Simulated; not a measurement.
# In_Ga in GaN (P6_3mc), charge −1, part 2 of 2

One charge state (−1) of a substitutional impurity in GaN (P6_3mc), run in a cell of 72 host atoms with 1 Ga taken out and 1 In put in.

Plane-wave PAW DFT, r2SCAN; relaxation and single points of a defect supercell at fixed charge in a uniform background.

So far: The starting structure; Geometry, r2SCAN.

### Step 2. Geometry, r2SCAN (continued)

Level of this step: plane-wave PAW DFT, r2SCAN; relaxation of all atoms of a defect supercell at fixed charge in a uniform background; PAW set soft_1.

The steps of the relaxation:

```tsv
step	energy less that of the first step (eV)	largest force component (eV/Å)
1	0.0000	5.2904
2	-2.4086	1.2555
3	-2.9034	0.1057
4	-2.9085	0.0339
5	-2.9089	0.0206
6	-2.9090	0.0023
```

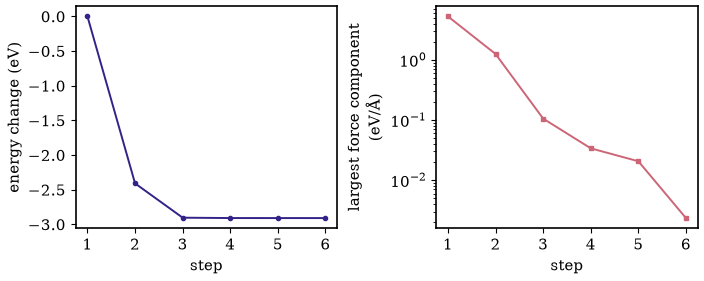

Energy and largest force along the relaxation.

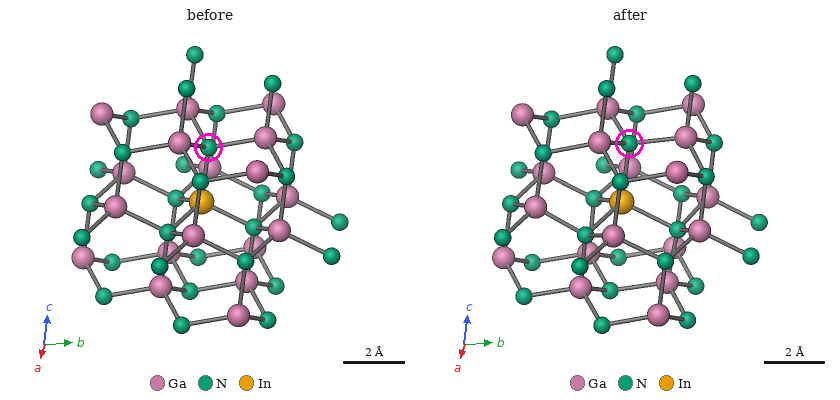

Before and after: the atoms that start within 5 Å of the centre. N40, which moves most, is ringed if it is among them.

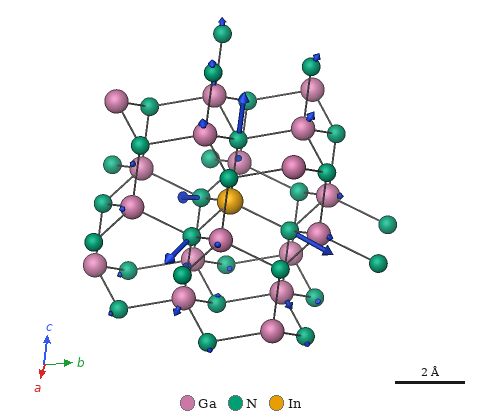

Displacements in the relaxation from the typed sites near the centre, exaggerated, the mean shift taken out; the longest in the cell stands for 0.17 Å.

The atoms that moved most (Å, from the sites as typed, ahead of the random displacement, the mean shift of all atoms taken out):

```tsv
atom	dx	dy	dz	length
N40	-0.001	0.000	0.167	0.167
N43	0.003	0.149	-0.060	0.161
N11	-0.127	-0.077	-0.060	0.160
N35	0.122	-0.070	-0.059	0.152
Ga13	-0.015	-0.010	0.041	0.045
Ga45	0.001	0.018	0.041	0.045
Ga37	0.016	-0.010	0.040	0.044
Ga33	0.023	-0.013	-0.032	0.042
```

The largest force component ends at 0.0023 eV/Å, within the tolerance of 0.02 eV/Å. The energy fell by 2.91 eV, counted from the randomly displaced start.

Neighbours of In34 at the end:

```tsv
atom	distance (Å)
N11	2.103
N43	2.104
N35	2.104
N40	2.119
Ga10	3.201
Ga42	3.202
Ga2	3.207
Ga66	3.207
Ga26	3.210
Ga58	3.210
N36	3.217
Ga9	3.218
Ga45	3.218
Ga13	3.218
Ga41	3.218
Ga37	3.223
```

### Step 3. Single point on the relaxed structure

The relaxed structure is kept and the sampling changed to a 2×2×2 shifted mesh. This run also reports how far each state near the gap is spread, and the spin density at the nuclei.

The sampling is now a 2×2×2 shifted mesh.

The input, qm1_M1.point/input.yaml:

```yaml
crystal:
  checkpoint: "../qm1_M1.relax.run"
  host: checkpoint
total_charge: -1
basis:
  ecutwfc: 500
  xc_grid: 2
hamiltonian:
  xc: r2scan
  pseudopotentials: { kind: paw, paw: { folder: soft_1 } }
kpoints:
  mp_grid: { grid: [2, 2, 2], shift: [0.5, 0.5, 0.5] }
magnetization:
  spin_polarized: true
  initial_magnetization: 1
  spin_locking: { lock_magnetization: hard }
scf:
  occupations: { method: fermi_dirac, width: 0.01 }
  max_iter: 60
output:
  forces: true
  eigenvalues: true
  charged_corrections:
    epsilon: [5.83, 5.83, 6.02]
    static_epsilon: [10.1, 10.1, 11.19]
    defect_position: [0.444444, 0.555556, 0.499553]
  eigenstates: { localisation: true }
  populations: true
  efg: {}
  band_densities: [{ bands: [v1, v1] }, { bands: [c1, c1] }]
  write_density: true
  write_potential: true
  volumetric_format: npy
checkpoint:
  read: "../qm1_M1.relax.run"
  write: "../qm1_M1.point.run"
  compress: false
  write_wavefunctions: false
  write_every: 100000
```

Launch:

```sh
$ dft run input.yaml --threads 8 --pin off --max-ram 15073MiB --backend cpu --events-out ev --progress --plain --runs-dir out
```

Numbers of over 12 decimals in the logs are rounded to 6 here.

What it wrote:

```text
[...]
crystal.checkpoint: the structure is that of <dir>, a `relax` run, at its step 6: its result, under r2scan at a charge of -1 e; 72 atoms read, 0 with a starting moment; crystal.structure_sha256 for this input is
In: output.efg is read without spin–orbit coupling, which moves field gradients at and beside such atoms by some per cent and up to a factor of two; PAW files take it under magnetization.noncollinear and magnetization.spin_orbit
[...]
Crystal: 72 atoms, lattice volume = 818.845 Å³
Basis set: ecut = 500 eV, 20899 PW (Γ), exchange–correlation on 144×144×160 points (8 copies of the dense FFT grid, shifted against one another)
Bands: 397, of which v1, the nominal top of the filled ones, is band 325 counted from 1 (324 counted from 0)
Symmetry: 1 space group operations
[...]
k-points: 4 of 8 (time reversal used)
[...]
Stability of the state it starts from, as read at its close in the collinear treatment: not read, because the mixer in use, unlike msr1, does not test its closes by its own steps (another_mixer); its run was given moments
Starting moments: Σ|m| = 1 μB on 72 of 72 sites; this step starts from the density that it was given
[...]
SCF iter   9: F=-152157.009638 eV  HF=-152157.009638 eV  |F-HF|=2.37e-8  |Δ(HF+E_count)|=   1.43e-8  Δρ=2.12e-6 (↑2.12e-6 ↓2.09e-6)  dr2=7.63e-8  dr2_τ=5.40e-10  dr2_m=5.69e-10  M=1.000 μB ∫|m|=1.087 μB  ethr=1.54e-11  ⟨swp⟩=6.0  Hψ=16097  notcnv=0
SCF 1 converged in 9 iterations: F = -152157.009638 eV  dr2 = 7.63e-8
[...]
this state was not tested for a lower state beside it, because the mixer in use, unlike msr1, does not test its closes by its own steps (another_mixer; see scf.mixing.algorithm and scf.lower_state_search)
SCF converged after 9 iterations
Magnetization: 1.0000 μB (325.0000 up, 324.0000 down)
Absolute magnetization: 1.0431 μB (∫|ρ↑−ρ↓|, with the PAW one-centre terms)
[...]
Per-site moments (μB) at R_I (Å): [(0.00173731, 0.801259), (0.00166147, 0.790080), (0.015742, 0.802291), [... 69 left out ...]
Free energy (F): -152157.009638 eV
[...]
Internal energy: -152157.009638 eV  (E = F + TS)
E sigma→0 (E₀):  -152157.009638 eV
Fermi energy:    13.085528 (↑ 13.713989, ↓ 11.176524) eV
[...]
--- Forces (eV/Å), atoms counted from 1 ---
  atom   1  Ga    -0.01284583     0.00741802    -0.00165026
  atom   2  Ga    -0.00514574    -0.03513199     0.00661787
  [... 7 atoms left out ...]
  atom  10  Ga    -0.00496232    -0.00801847     0.00338178
  atom  11  N      0.01006119     0.06302509    -0.01577347
  [... 14 atoms left out ...]
  atom  26  Ga     0.02157387    -0.00457736     0.00151775
  [... 7 atoms left out ...]
  atom  34  In     0.02702040    -0.00625638     0.00342392
  atom  35  N      0.01184781    -0.01274626    -0.00421358
  [... 4 atoms left out ...]
  atom  40  N      0.00415140     0.00652649     0.00259873
  [... 2 atoms left out ...]
  atom  43  N     -0.05400355    -0.04594898    -0.00488847
  [... 14 atoms left out ...]
  atom  58  Ga     0.01824771    -0.00853184     0.00640326
  [... 7 atoms left out ...]
  atom  66  Ga     0.02887539     0.02165720     0.01038369
  [... 6 atoms left out ...]
  max |Σ_I F_I| component: 2.48e-3 eV/Å
--- PAW observables at the nuclei: V_zz in 10²¹ V/m², potentials from the cell's mean, atoms counted from 1 ---
  [... 2 lines on atoms farther from the defect left out ...]
  atom   2  Ga V_zz =    +1.686009   η = 0.4430   by run symmetry: allowed
            electrostatic potential = -4135.517894 V   contact ρ = 191345.781148 e/Å³   contact ρ_s (e/Å³): all electrons +0.607103, valence +0.598744
  [... 14 lines on atoms farther from the defect left out ...]
  atom  10  Ga V_zz =    +1.608766   η = 0.5393   by run symmetry: allowed
[...]
atom  11  N  V_zz =    -0.754369   η = 0.3004   by run symmetry: allowed
[...]
atom  26  Ga V_zz =    +1.574699   η = 0.5608   by run symmetry: allowed
[...]
atom  34  In V_zz =    +1.390201   η = 0.3811   by run symmetry: allowed
[...]
atom  35  N  V_zz =    -0.676161   η = 0.4325   by run symmetry: allowed
[...]
atom  40  N  V_zz =    -0.498509   η = 0.1644   by run symmetry: allowed
[...]
atom  43  N  V_zz =    -0.753819   η = 0.2967   by run symmetry: allowed
[...]
atom  58  Ga V_zz =    +1.596377   η = 0.5359   by run symmetry: allowed
[...]
atom  66  Ga V_zz =    +1.698803   η = 0.4396   by run symmetry: allowed
[...]
F Makov-Payne    = n/a  (the rows are of the electrons' constant alone; dft place-levels tells what screens the charge)
[...]
--- Band table (eV; the first three rows and the last of 8) ---
[...]
[... further k-points left out ...]
--- Löwdin populations: 72 sites ---
  site symbol       q [e]    m [muB]
     0     Ga     12.1657     0.0092
     1     Ga     12.1728     0.0108
  [... 7 atoms left out ...]
     9     Ga     12.1729     0.0107
    10      N      5.8576     0.0234
  [... 14 atoms left out ...]
    25     Ga     12.1724     0.0101
  [... 7 atoms left out ...]
    33     In     12.0107     0.0279
    34      N      5.8575     0.0221
  [... 4 atoms left out ...]
    39      N      5.8550     0.0249
  [... 2 atoms left out ...]
    42      N      5.8576     0.0234
  [... 14 atoms left out ...]
    57     Ga     12.1724     0.0101
  [... 7 atoms left out ...]
    65     Ga     12.1729     0.0107
  [... 6 atoms left out ...]
  spilling = 0.001790 (of n_electrons = 649.000000)
--- Band densities, each state counted as filled ---
  window                                       electrons  max residual (eV)  cut levels
  bands: [v1, v1]                    1.000000 + 1.000000             1.4e-4           0
  bands: [c1, c1]                    1.000000 + 1.000000             1.6e-4           0
```

Run time: 3.8 min. Hardware: 8 threads of Arm Neoverse V1, shared host; peak memory 9.8 GiB.

In the SCF lines HF is the Harris–Foulkes energy and dr2 the Hartree energy of the density residual, in eV; the loop may stop once dr2 is under the threshold and the program's other checks hold. Hψ counts applications of the Hamiltonian.

Under r2SCAN at a 2×2×2 shifted mesh the largest force component on this structure is 0.06 eV/Å.

States next to the filling edge at the first k-point, on the run's own zero (eigenstates.tsv). The participation number counts the atoms that a state is spread over, of 72; bands count from 0.

```tsv
spin	band	energy (eV)	occupation	participation	largest share on	share
down	318	8.993	1.00	41.1	N7	0.04
down	319	9.030	1.00	41.9	N11	0.05
down	320	9.063	1.00	43.2	N35	0.05
down	321	9.095	1.00	44.1	N4	0.04
down	322	9.299	1.00	46.4	N40	0.04
down	323	9.358	1.00	41.3	N35	0.06
down	324	13.424	0.00	66.5	In34	0.03
down	325	14.153	0.00	48.0	In34	0.07
down	326	14.269	0.00	60.0	N19	0.03
down	327	14.485	0.00	58.7	In34	0.04
down	328	14.537	0.00	69.4	Ga53	0.02
up	319	9.001	1.00	41.3	N11	0.05
up	320	9.034	1.00	43.4	N35	0.05
up	321	9.067	1.00	44.1	N4	0.04
up	322	9.270	1.00	46.6	N40	0.04
up	323	9.329	1.00	41.7	N35	0.06
up	324	13.363	1.00	65.6	In34	0.03
up	325	14.087	0.00	46.5	In34	0.07
up	326	14.217	0.00	60.0	N19	0.03
up	327	14.436	0.00	57.1	In34	0.04
up	328	14.496	0.00	69.4	Ga49	0.02
up	329	14.565	0.00	64.1	N67	0.03
```

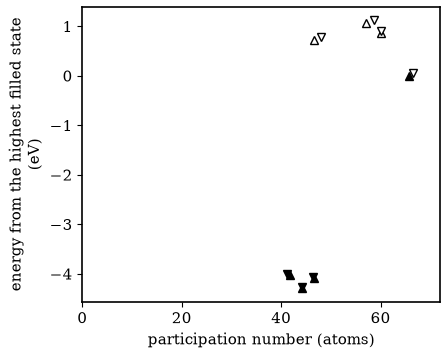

States next to the filling edge at the first k-point: energy against spread. Filled marks are occupied, open marks empty; triangles up and down are the spins.

Löwdin populations of the atoms near the centre, and their excess over far atoms of the same element, which can also hold differences between inequivalent host sites (the log counts sites from 0):

```tsv
atom	distance from the centre (Å)	electrons	excess
In34	0.01	12.011	-
N35	2.10	5.858	0.028
N43	2.11	5.858	0.028
N11	2.11	5.858	0.028
N40	2.11	5.855	0.025
Ga58	3.20	12.172	0.007
Ga26	3.20	12.172	0.007
Ga66	3.21	12.173	0.007
```

The atoms' spheres hold 0.60 of the 1 μB, none over 0.03 μB.

Isotropic hyperfine couplings from the contact spin densities (Fermi contact term with core polarisation, no dipolar part), the largest:

```tsv
atom	isotope	distance from the centre (Å)	contact spin density (e/Å³)	A (MHz)
In34	115In	0.01	3.20	467.7
Ga18	69Ga	5.51	0.732	116.6
Ga61	69Ga	5.51	0.731	116.6
Ga29	69Ga	5.51	0.731	116.5
Ga37	69Ga	3.21	0.719	114.6
Ga38	69Ga	5.18	0.714	113.9
Ga45	69Ga	3.22	0.695	110.8
Ga13	69Ga	3.22	0.692	110.3
Ga53	69Ga	5.51	0.687	109.5
Ga9	69Ga	3.22	0.652	103.9
```

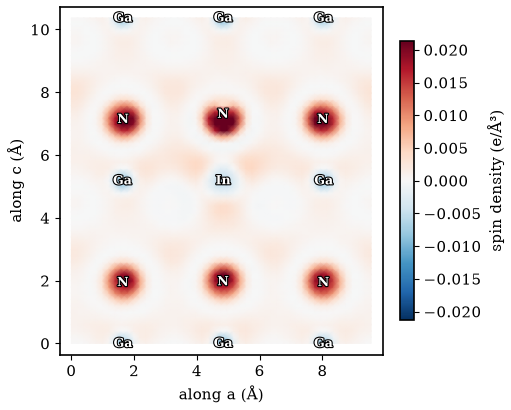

Spin density in the ac plane at fractional y = 0.556, through the centre, with atoms of Ga and N and In within 0.45 Å of it.

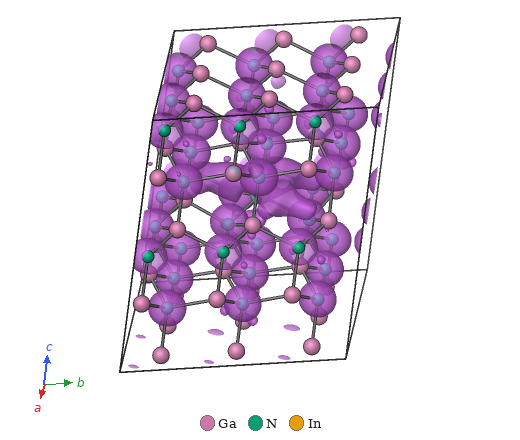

Surfaces of spin density = ±0.0025 e/Å³, which hold about 50 % of the integral of its size. The two colours are the two signs.

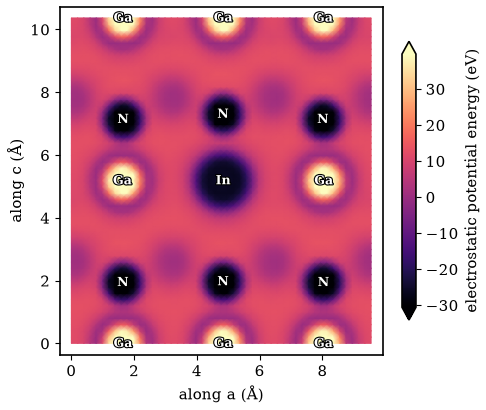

Electrostatic potential energy in the ac plane at fractional y = 0.556, through the centre, with atoms of Ga and N and In within 0.45 Å of it. With pseudopotentials it is smooth inside the atoms' cores, unlike the true potential.

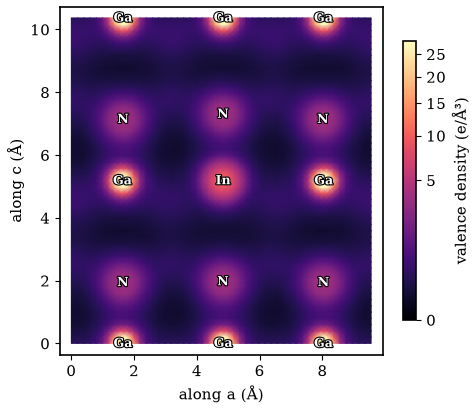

Valence density in the ac plane at fractional y = 0.556, through the centre, with atoms of Ga and N and In within 0.45 Å of it. It is the smooth field of the valence electrons, not physical close to the nuclei. The colour scale is stretched toward low values.

From the caveats of place-levels on the r2SCAN run of this state at a 2×2×2 shifted mesh, each cut to its opening words:

- charge −1 (1 μB): it parts from the run at its places by a charge that spreads by about 3.1 Å along one vector (1.4 Å or more is wide), by its potential at epsilon [5.83, 5.83, [...]
- charge −1 (1 μB): a band-filling correction moves a carrier to the host's band edge, which changes its energy by -1.229 eV
- charge −1 (1 μB): its moments are held at its close (magnetization.spin_locking), by a field of 0.278 eV a Bohr magneton, and its energy and levels are of the state that this [...]
- charge −1 (1 μB): flagged: stability check not made

### Step 4. Results

- charge: −1
- total moment: 1.00 μB, locked in the input
- energy gained in the first finished relaxation of this state as set up: 2.91 eV, from the randomly displaced start
- largest displacement from the ideal sites: 0.17 Å
- neighbours of In34: N 2.10, N 2.10, N 2.10, N 2.12, Ga 3.20, Ga 3.20, Ga 3.21, Ga 3.21, Ga 3.21, Ga 3.21, N 3.22, Ga 3.22, Ga 3.22, Ga 3.22 Å
- move of In34 off its site: 0.01 Å
- states at the filling edge: highest filled above lowest empty

In words: At charge −1 the cell relaxes by 2.91 eV from its start (a figure that depends in part on that start) in its first finished relaxation; after the last one (r2SCAN) atoms stand up to 0.17 Å from the ideal sites. place-levels (r2SCAN) holds charge −1 at 1 μB, and puts (0/−1) at 2.37 eV (with band filling) above the valence top, with a gap of 2.35 eV. The energy fell by 2.909 eV from the randomly displaced start; against the sites as typed, N40 ends farthest off, by 0.17 Å, once the mean shift is taken out. Against a neutral run at the same places, place-levels reads the difference in charge as wide (3.06 Å where it is widest against the cell, wide from 1.43 Å); the carrier so read can be that of either run. Under r2SCAN at a 2×2×2 shifted mesh, the highest filled level lies above the lowest empty one, over k-points or spin channels, under a smearing of 0.01 eV. Under r2SCAN at a 2×2×2 shifted mesh, the place-levels run that reads this state adds a band-filling term of -1.23 eV, which it does where it finds carriers beyond a band edge of the host. Under r2SCAN the spin or a carrier reads as spread out; as far as it is, those hyperfine couplings shrink as the cell grows and aren't those of a centre alone. What this leaves open: r2SCAN makes the gap too small and tends to spread out bound carriers; spin–orbit coupling, which can matter with heavy atoms, is left out.

[Logs are printed without paths, hosts, clocks, repeated set-up lines and the standing remarks that a program may print on its own settings, such as how far it seeks lower states.]

[Hosts, paths, dates, database ids (printed as entryN), source tags and the programs' standing remarks are cut or masked in the printed files.]

[A defect's name tells the site on which it was built; relaxed atoms can leave that site.]

[For some hosts the program warned that the k-mesh of the response run may be too coarse for force constants and the static dielectric constant; such warnings are not shown here.]
